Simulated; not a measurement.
Run report: Ti₁₂S, geometry relaxation (part 1 of 2)

The run: geometry relaxation of Ti₁₂S (slab, 13 atoms in the cell). Method and program: DFT PBE, scalar-relativistic, plane waves, PAW, PAW set soft_1, no spin polarisation.

The structure derives from an entry of the Crystallography Open Database. The input holds or restrains some coordinates. Forces given for the steps count only the free coordinates.

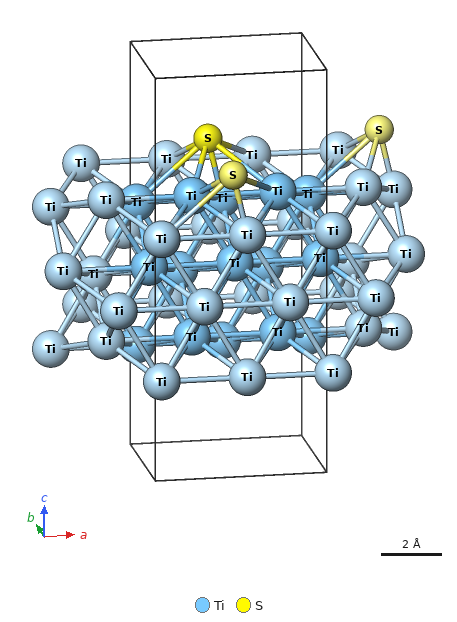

The input geometry (ball-and-stick view of the cell of the calculation, with the vacuum cut short, seen slightly off an axis; neighbours outside the cell are drawn fainter). An atom can appear more than once, as a periodic image.

### Summary

| quantity | value |
| --- | --- |
| outcome | converged under the restraints of the input |
| electrons treated | 150 |
| free energy | −30893.7784 eV |
| work function, top face | 4.36 eV |
| work function, bottom face | 3.76 eV |
| Fermi energy | 2.661 eV |
| gap on the k-point mesh | none (metallic) |
| final volume | 581.65 Å³ |
| work function (upper face) | 4.36 eV |
| largest force (length of the vector) at the end, held atoms and coordinates included | 0.893 eV/Å |
| hardware | 4 threads of Arm Neoverse V1, 24 GiB of memory available, shared host |
| wall time | 93 s (CPU time 5.9 min) |
| peak memory | 1.5 GiB |

### Input file
```yaml
crystal:
  lattice:
    - [5.8763264169, 0.0, 0.0]
    - [0.0, 4.650465418, 0.0]
    - [0.0, 0.0, 21.2842241737]
  atoms:
    - { symbol: Ti, position: [0.0, 0.75, 0.1879326194] }
    - { symbol: Ti, position: [0.5, 0.75, 0.1879326194] }
    - { symbol: Ti, position: [0.25, 0.25, 0.2277825407] }
    - { symbol: Ti, position: [0.75, 0.25, 0.2277825407] }
    - { symbol: Ti, position: [0.25, 0.75, 0.3074823835] }
    - { symbol: Ti, position: [0.75, 0.75, 0.3074823835] }
    - { symbol: Ti, position: [0.0, 0.25, 0.3461291986] }
    - { symbol: Ti, position: [0.5, 0.25, 0.3461291986] }
    - { symbol: Ti, position: [0.0, 0.75, 0.4220680061] }
    - { symbol: Ti, position: [0.5, 0.75, 0.4220680061] }
    - { symbol: Ti, position: [0.25, 0.25, 0.4596937193] }
    - { symbol: Ti, position: [0.75, 0.25, 0.4596937193] }
    - { symbol: S, position: [0.4166666667, 0.75, 0.5217114837] }
basis:
  ecutwfc: 420
kpoints:
  mp_grid: { grid: [5, 6, 1] }
hamiltonian:
  xc: pbe
  pseudopotentials: { kind: paw, paw: { folder: soft_1 } }
scf:
  occupations: { method: gaussian, width: 0.1 }
output:
  forces: true
  eigenvalues: true
relax:
  adjacent_minimum: "off"
  f_tol: 0.025
  max_steps: 16
  constraints:
    - { sites: [0, 1, 2, 3, 4, 5, 6, 7, 8, 9, 10, 11] }
    - { sites: [12], fix: xy }
efield:
  axis: 3
  dipole_correction: true
  ramp_width: 0.04
```

Launched with:
```bash
dft run input.yaml --threads 4 --pin off --max-ram 12288MiB --backend cpu --events-out ev --progress --plain --runs-dir out
```

### The program's output
```
Engine: dft, aarch64-unknown-linux-gnu
Pseudopotentials: kind: paw
Pseudopotential: Ti, paw, valence charge 12, recommended cutoff 420 eV (normal), [file]
Pseudopotential: S, paw, valence charge 6, recommended cutoff 420 eV (normal), [file]
Functional definition: PBE
  parameter kappa = 0.804
  parameter beta = 0.06672455060314922
  exchange = pbe_x(kappa = kappa, mu = beta*pi^2/3)
  correlation = pbe_c(beta = beta)
Crystal: 13 atoms, lattice volume = 581.648 Å³
Basis set: ecut = 420 eV, 11395 PW (Γ), exchange–correlation on 80×64×288 points (8 copies of the dense FFT grid, shifted against one another)
Bands: 90, of which v1, the nominal top of the filled ones, is band 75 counted from 1 (74 counted from 0)
Symmetry: 2 space group operations
Space group: Pm (ITA 6), of the structure as read, at distance tolerance 8.3e-5 Å
k-points: 12 of 30 (time reversal used)
Non-local potential: Ti, projectors of the file, l = 0: 3, l = 1: 2, l = 2: 3, l = 3: 1
Non-local potential: S, projectors of the file, l = 0: 2, l = 1: 2, l = 2: 1
PAW form: soft (Blöchl's): semilocal exchange-correlation on the pseudo side does not see the compensation charge
PAW one-centre angular grid: Ti, 590 points (default); XC on 64 Gauss nodes
PAW one-centre angular grid: S, 110 points (default); XC on 64 Gauss nodes
Initial density: superposition of atomic densities (neutral atoms: chi_scale 0, normalization atom)
Initial wavefunctions: pseudopotential atomic-orbital guess
Functional: x = pbe(κ = 0.804, μ = 0.2195149727645171), c = pbe(β = 0.06672455060314922)
SCF iter   1: F=—  HF=-30905.015321 eV  |F-HF|=—  |Δ(HF+E_count)|=         —  Δρ=5.56e-2  dr2=1.57e2  ethr=3.10e-3  p=0.000 e·Å  D=2.09e-7 V/Å  ΔV_dip=-0.00 eV  dr2_dipole=1.80e0  V_vac-E_F(+/−)=7.97/7.97 eV  ⟨swp⟩=9.9  Hψ=5257  notcnv=0
efield: sawtooth ramp at fractional position 0.8348 (placed from the atoms, in the widest stretch of the axis that holds none; the zero of the levels goes with the place), width 0.0400; the density the first Hamiltonian is built on has a dipole p = 0.000 e·Å; the dipole correction subtracts the counter field D = 2.09e-7 V/Å, which shifts the + side's vacuum level by -0.00 eV against the − side's; the planar-averaged density in the ramp window peaks in size at 3.9e-7 e/Å³
preconditioner: auto → LDOS  [metal: Δε(μ)=0.011 eV  Ē_g=3.058 eV  σ=0.100 eV  W_gap=0.06  n_scr=104 (ndim 8)  ℏωp=11.3 eV  f_vac=0.519  D(μ)=14.45/eV (n_scr^D=98)  β→1.0]
SCF iter   2: F=—  HF=-30905.948389 eV  |F-HF|=—  |Δ(HF+E_count)|=   9.33e-1  Δρ=8.04e-2  dr2=3.03e2  ethr=3.10e-3  p=-0.115 e·Å  D=-3.58e-2 V/Å  ΔV_dip=0.76 eV  dr2_dipole=1.32e1  V_vac-E_F(+/−)=1.50/0.74 eV  ⟨swp⟩=10.2  Hψ=5481  notcnv=0  defer=34
SCF iter   3: F=—  HF=-30894.001835 eV  |F-HF|=—  |Δ(HF+E_count)|=    1.19e1  Δρ=1.71e-2  dr2=8.67e0  ethr=3.10e-3  p=-0.011 e·Å  D=-3.32e-3 V/Å  ΔV_dip=0.07 eV  dr2_dipole=1.34e0  V_vac-E_F(+/−)=4.12/4.05 eV  ⟨swp⟩=7.9  Hψ=3444  notcnv=0  defer=46
SCF iter   4: F=—  HF=-30893.798541 eV  |F-HF|=—  |Δ(HF+E_count)|=   2.03e-1  Δρ=7.05e-3  dr2=1.20e0  ethr=3.10e-3  p=-0.025 e·Å  D=-7.74e-3 V/Å  ΔV_dip=0.16 eV  dr2_dipole=1.66e-2  V_vac-E_F(+/−)=4.64/4.48 eV  ⟨swp⟩=4.6  Hψ=1896  notcnv=0  defer=38
SCF iter   5: F=—  HF=-30893.744349 eV  |F-HF|=—  |Δ(HF+E_count)|=   5.42e-2  Δρ=3.67e-3  dr2=1.61e-1  ethr=7.97e-4  p=-0.053 e·Å  D=-1.65e-2 V/Å  ΔV_dip=0.35 eV  dr2_dipole=2.42e-2  V_vac-E_F(+/−)=4.36/4.01 eV  ⟨swp⟩=2.9  Hψ=1577  notcnv=0  defer=36
SCF iter   6: F=—  HF=-30893.741117 eV  |F-HF|=—  |Δ(HF+E_count)|=   3.23e-3  Δρ=1.61e-3  dr2=6.98e-2  ethr=1.08e-4  p=-0.063 e·Å  D=-1.97e-2 V/Å  ΔV_dip=0.42 eV  dr2_dipole=2.10e-2  V_vac-E_F(+/−)=4.32/3.90 eV  ⟨swp⟩=2.4  Hψ=1468  notcnv=0  defer=37
SCF iter   7: F=—  HF=-30893.743059 eV  |F-HF|=—  |Δ(HF+E_count)|=   1.94e-3  Δρ=8.18e-4  dr2=1.54e-2  ethr=4.65e-5  p=-0.068 e·Å  D=-2.13e-2 V/Å  ΔV_dip=0.45 eV  dr2_dipole=3.09e-3  V_vac-E_F(+/−)=4.27/3.82 eV  ⟨swp⟩=3.0  Hψ=1461  notcnv=0  defer=33
SCF iter   8: F=—  HF=-30893.744732 eV  |F-HF|=—  |Δ(HF+E_count)|=   1.67e-3  Δρ=4.77e-4  dr2=2.17e-3  ethr=1.03e-5  p=-0.071 e·Å  D=-2.21e-2 V/Å  ΔV_dip=0.47 eV  dr2_dipole=3.48e-6  V_vac-E_F(+/−)=4.26/3.79 eV  ⟨swp⟩=2.1  Hψ=1394  notcnv=0  defer=31
SCF iter   9: F=—  HF=-30893.744902 eV  |F-HF|=—  |Δ(HF+E_count)|=   1.70e-4  Δρ=1.86e-4  dr2=2.99e-4  ethr=1.44e-6  p=-0.072 e·Å  D=-2.22e-2 V/Å  ΔV_dip=0.47 eV  dr2_dipole=7.95e-6  V_vac-E_F(+/−)=4.25/3.78 eV  ⟨swp⟩=2.7  Hψ=1404  notcnv=0  defer=31
SCF iter  10: F=—  HF=-30893.745026 eV  |F-HF|=—  |Δ(HF+E_count)|=   1.24e-4  Δρ=8.04e-5  dr2=4.17e-5  ethr=1.99e-7  p=-0.072 e·Å  D=-2.26e-2 V/Å  ΔV_dip=0.48 eV  dr2_dipole=5.78e-6  V_vac-E_F(+/−)=4.24/3.76 eV  ⟨swp⟩=2.6  Hψ=1442  notcnv=0  defer=31
SCF iter  11: F=-30893.745056 eV  HF=-30893.745053 eV  |F-HF|=3.14e-6  |Δ(HF+E_count)|=   2.64e-5  Δρ=2.90e-5  dr2=5.46e-6  ethr=1.04e-8  p=-0.073 e·Å  D=-2.27e-2 V/Å  ΔV_dip=0.48 eV  dr2_dipole=1.07e-7  V_vac-E_F(+/−)=4.24/3.76 eV  ⟨swp⟩=21.7  Hψ=6366  notcnv=0
SCF 1 converged in 11 iterations: F = -30893.745056 eV  dr2 = 5.46e-6
  greatest PAW one-centre occupation: 0.999 electrons in one spin orbital (limit 2), on the Ti atom at site 4 (counted from 0), in its partial waves of l = 0
relax step   1: F+E_penalty+E_count = -30893.74505594 eV  Δ(F+E_penalty+E_count) = +0.000e0 eV  max|allowed force component| = 9.981e-1 eV/Å  Δτ_max = 0.0000 Å  (11 SCF iters, dr2 threshold 1.56e-5 eV, accepted)
Initial density: handed on by an earlier stage of this run
Initial wavefunctions: those handed on with the density
iter 1 solved again at ethr=3.04e-5 eV; its pass at ethr=3.10e-3 eV (dr2=4.55e-2 eV) is discarded
SCF iter   1: F=—  HF=-30893.781696 eV  |F-HF|=—  |Δ(HF+E_count)|=         —  Δρ=1.72e-3  dr2=4.23e-2  ethr=3.04e-5  p=-0.073 e·Å  D=-2.27e-2 V/Å  ΔV_dip=0.48 eV  dr2_dipole=3.04e-4  V_vac-E_F(+/−)=4.24/3.76 eV  ⟨swp⟩=2.1  Hψ=2946  notcnv=0  defer=27
efield: sawtooth ramp at fractional position 0.8348 (handed on by an earlier solve), width 0.0400; the density the first Hamiltonian is built on has a dipole p = -0.073 e·Å; the dipole correction subtracts the counter field D = -2.27e-2 V/Å, which shifts the + side's vacuum level by +0.48 eV against the − side's; the planar-averaged density in the ramp window peaks in size at 2.7e-6 e/Å³
preconditioner: auto → LDOS  [metal: Δε(μ)=0.009 eV  Ē_g=2.747 eV  σ=0.100 eV  W_gap=0.05  n_scr=104 (ndim 8)  ℏωp=11.3 eV  f_vac=0.536  D(μ)=23.29/eV (n_scr^D=192)  β→1.0]
SCF iter   2: F=—  HF=-30893.777520 eV  |F-HF|=—  |Δ(HF+E_count)|=   4.18e-3  Δρ=6.75e-4  dr2=4.20e-3  ethr=2.82e-5  p=-0.085 e·Å  D=-2.65e-2 V/Å  ΔV_dip=0.56 eV  dr2_dipole=2.85e-7  V_vac-E_F(+/−)=4.32/3.76 eV  ⟨swp⟩=2.6  Hψ=1382  notcnv=0  defer=27
SCF iter   3: F=—  HF=-30893.777083 eV  |F-HF|=—  |Δ(HF+E_count)|=   4.37e-4  Δρ=3.11e-4  dr2=1.43e-3  ethr=2.80e-6  p=-0.085 e·Å  D=-2.63e-2 V/Å  ΔV_dip=0.56 eV  dr2_dipole=2.77e-5  V_vac-E_F(+/−)=4.32/3.76 eV  ⟨swp⟩=3.0  Hψ=1941  notcnv=0  defer=27
SCF iter   4: F=—  HF=-30893.776921 eV  |F-HF|=—  |Δ(HF+E_count)|=   1.63e-4  Δρ=1.11e-4  dr2=2.38e-4  ethr=9.53e-7  p=-0.086 e·Å  D=-2.68e-2 V/Å  ΔV_dip=0.57 eV  dr2_dipole=7.65e-6  V_vac-E_F(+/−)=4.33/3.76 eV  ⟨swp⟩=2.0  Hψ=1309  notcnv=0  defer=27
SCF iter   5: F=-30893.776881 eV  HF=-30893.776917 eV  |F-HF|=3.64e-5  |Δ(HF+E_count)|=   3.50e-6  Δρ=4.92e-5  dr2=4.05e-5  ethr=4.15e-8  p=-0.087 e·Å  D=-2.72e-2 V/Å  ΔV_dip=0.58 eV  dr2_dipole=6.26e-6  V_vac-E_F(+/−)=4.34/3.76 eV  ⟨swp⟩=12.7  Hψ=5060  notcnv=0
SCF 2 converged in 5 iterations: F = -30893.776881 eV  dr2 = 4.05e-5
relax step   2: F+E_penalty+E_count = -30893.77688085 eV  Δ(F+E_penalty+E_count) = -3.182e-2 eV  max|allowed force component| = 1.949e-1 eV/Å  Δτ_max = 0.0547 Å  (5 SCF iters, dr2 threshold 6.23e-5 eV, accepted)
SCF iter   1: F=—  HF=-30893.777795 eV  |F-HF|=—  |Δ(HF+E_count)|=         —  Δρ=4.18e-4  dr2=2.59e-3  ethr=1.87e-5  p=-0.087 e·Å  D=-2.72e-2 V/Å  ΔV_dip=0.58 eV  dr2_dipole=2.63e-5  V_vac-E_F(+/−)=4.34/3.76 eV  ⟨swp⟩=2.0  Hψ=1664  notcnv=0
efield: sawtooth ramp at fractional position 0.8348 (handed on by an earlier solve), width 0.0400; the density the first Hamiltonian is built on has a dipole p = -0.087 e·Å; the dipole correction subtracts the counter field D = -2.72e-2 V/Å, which shifts the + side's vacuum level by +0.58 eV against the − side's; the planar-averaged density in the ramp window peaks in size at 3.0e-6 e/Å³
preconditioner: auto → LDOS  [metal: Δε(μ)=0.010 eV  Ē_g=2.738 eV  σ=0.100 eV  W_gap=0.06  n_scr=104 (ndim 8)  ℏωp=11.3 eV  f_vac=0.536  D(μ)=23.24/eV (n_scr^D=184)  β→1.0]
SCF iter   2: F=—  HF=-30893.777467 eV  |F-HF|=—  |Δ(HF+E_count)|=   3.29e-4  Δρ=1.92e-4  dr2=3.72e-4  ethr=1.73e-6  p=-0.091 e·Å  D=-2.82e-2 V/Å  ΔV_dip=0.60 eV  dr2_dipole=5.47e-7  V_vac-E_F(+/−)=4.36/3.76 eV  ⟨swp⟩=3.0  Hψ=1603  notcnv=0
SCF iter   3: F=—  HF=-30893.778365 eV  |F-HF|=—  |Δ(HF+E_count)|=   8.98e-4  Δρ=9.80e-5  dr2=1.43e-4  ethr=2.48e-7  p=-0.091 e·Å  D=-2.82e-2 V/Å  ΔV_dip=0.60 eV  dr2_dipole=4.47e-6  V_vac-E_F(+/−)=4.36/3.76 eV  ⟨swp⟩=3.0  Hψ=1890  notcnv=0
SCF iter   4: F=—  HF=-30893.778355 eV  |F-HF|=—  |Δ(HF+E_count)|=   9.43e-6  Δρ=3.46e-5  dr2=2.50e-5  ethr=9.50e-8  p=-0.091 e·Å  D=-2.83e-2 V/Å  ΔV_dip=0.60 eV  dr2_dipole=1.27e-6  V_vac-E_F(+/−)=4.36/3.76 eV  ⟨swp⟩=2.0  Hψ=1312  notcnv=0
SCF iter   5: F=—  HF=-30893.778356 eV  |F-HF|=—  |Δ(HF+E_count)|=   2.91e-7  Δρ=2.24e-5  dr2=7.06e-6  ethr=1.67e-8  p=-0.091 e·Å  D=-2.84e-2 V/Å  ΔV_dip=0.61 eV  dr2_dipole=6.86e-7  V_vac-E_F(+/−)=4.36/3.76 eV  ⟨swp⟩=2.8  Hψ=1405  notcnv=0
SCF iter   6: F=-30893.778356 eV  HF=-30893.778356 eV  |F-HF|=2.30e-7  |Δ(HF+E_count)|=   3.61e-7  Δρ=6.02e-6  dr2=6.62e-7  ethr=1.58e-9  p=-0.091 e·Å  D=-2.85e-2 V/Å  ΔV_dip=0.61 eV  dr2_dipole=1.42e-7  V_vac-E_F(+/−)=4.36/3.76 eV  ⟨swp⟩=11.9  Hψ=4429  notcnv=0
SCF 3 converged in 6 iterations: F = -30893.778356 eV  dr2 = 6.62e-7
relax step   3: F+E_penalty+E_count = -30893.77835566 eV  Δ(F+E_penalty+E_count) = -1.475e-3 eV  max|allowed force component| = 1.149e-2 eV/Å  Δτ_max = 0.0141 Å  (6 SCF iters, dr2 threshold 2.37e-6 eV, accepted)
iter 1 solved again at ethr=4.39e-10 eV; its pass at ethr=3.10e-3 eV (dr2=6.59e-7 eV) is discarded
SCF iter   1: F=—  HF=-30893.777637 eV  |F-HF|=—  |Δ(HF+E_count)|=         —  Δρ=6.11e-6  dr2=6.55e-7  ethr=4.39e-10  p=-0.091 e·Å  D=-2.85e-2 V/Å  ΔV_dip=0.61 eV  dr2_dipole=1.42e-7  V_vac-E_F(+/−)=4.36/3.76 eV  ⟨swp⟩=1.0  Hψ=2592  notcnv=0
efield: sawtooth ramp at fractional position 0.8348 (handed on by an earlier solve), width 0.0400; the density the first Hamiltonian is built on has a dipole p = -0.091 e·Å; the dipole correction subtracts the counter field D = -2.85e-2 V/Å, which shifts the + side's vacuum level by +0.61 eV against the − side's; the planar-averaged density in the ramp window peaks in size at 2.9e-6 e/Å³
preconditioner: auto → LDOS  [metal: Δε(μ)=0.010 eV  Ē_g=2.736 eV  σ=0.100 eV  W_gap=0.05  n_scr=104 (ndim 8)  ℏωp=11.3 eV  f_vac=0.535  D(μ)=23.23/eV (n_scr^D=184)  β→1.0]
SCF iter   2: F=—  HF=-30893.778356 eV  |F-HF|=—  |Δ(HF+E_count)|=   7.19e-4  Δρ=4.26e-6  dr2=1.50e-7  ethr=4.37e-10  p=-0.091 e·Å  D=-2.85e-2 V/Å  ΔV_dip=0.61 eV  dr2_dipole=6.64e-9  V_vac-E_F(+/−)=4.36/3.76 eV  ⟨swp⟩=2.1  Hψ=1686  notcnv=0
SCF iter   3: F=-30893.778356 eV  HF=-30893.778356 eV  |F-HF|=2.61e-8  |Δ(HF+E_count)|=   5.93e-8  Δρ=2.46e-6  dr2=8.76e-8  ethr=6.67e-11  p=-0.091 e·Å  D=-2.85e-2 V/Å  ΔV_dip=0.61 eV  dr2_dipole=1.48e-8  V_vac-E_F(+/−)=4.36/3.76 eV  ⟨swp⟩=5.2  Hψ=3594  notcnv=0
SCF 4 converged in 3 iterations: F = -30893.778356 eV  dr2 = 8.76e-8
relax step   4: F+E_penalty+E_count = -30893.77835628 eV  Δ(F+E_penalty+E_count) = -6.193e-7 eV  max|allowed force component| = 1.146e-2 eV/Å  Δτ_max = 0.0000 Å  (3 SCF iters, accepted)
```

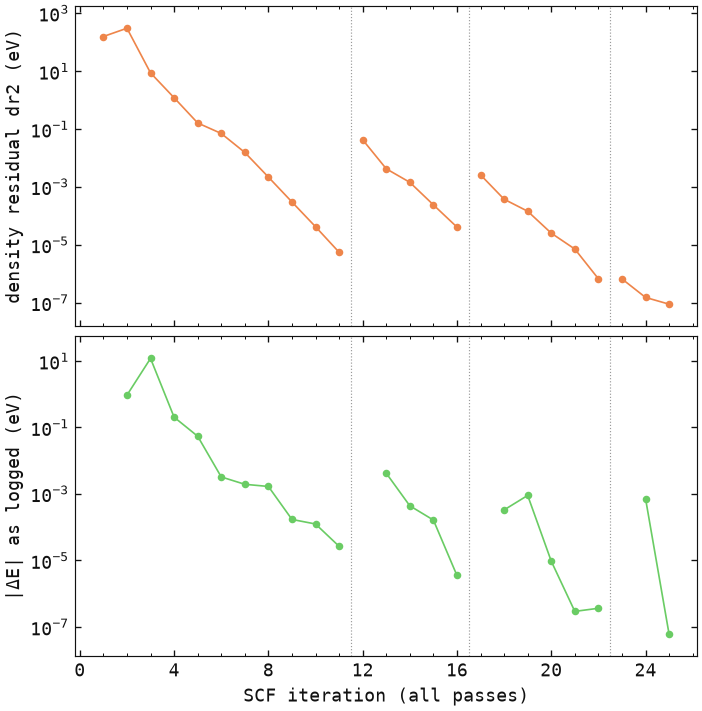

Convergence of the self-consistent field: density residual dr2 and size of the energy change against the SCF iteration. The dotted lines part the SCF passes of the relaxation: geometry steps, rejected trials and re-solves on a re-selected basis. The passes take 11, 5, 6 and 3 iterations.

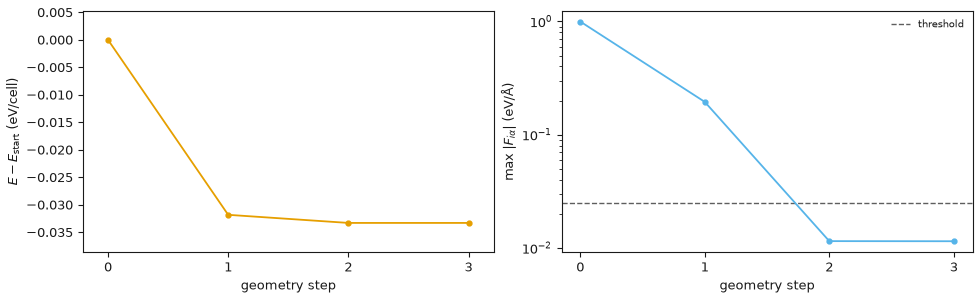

Progress of the restrained relaxation, step by step (the first geometry is step 0 here and step 1 in the log).
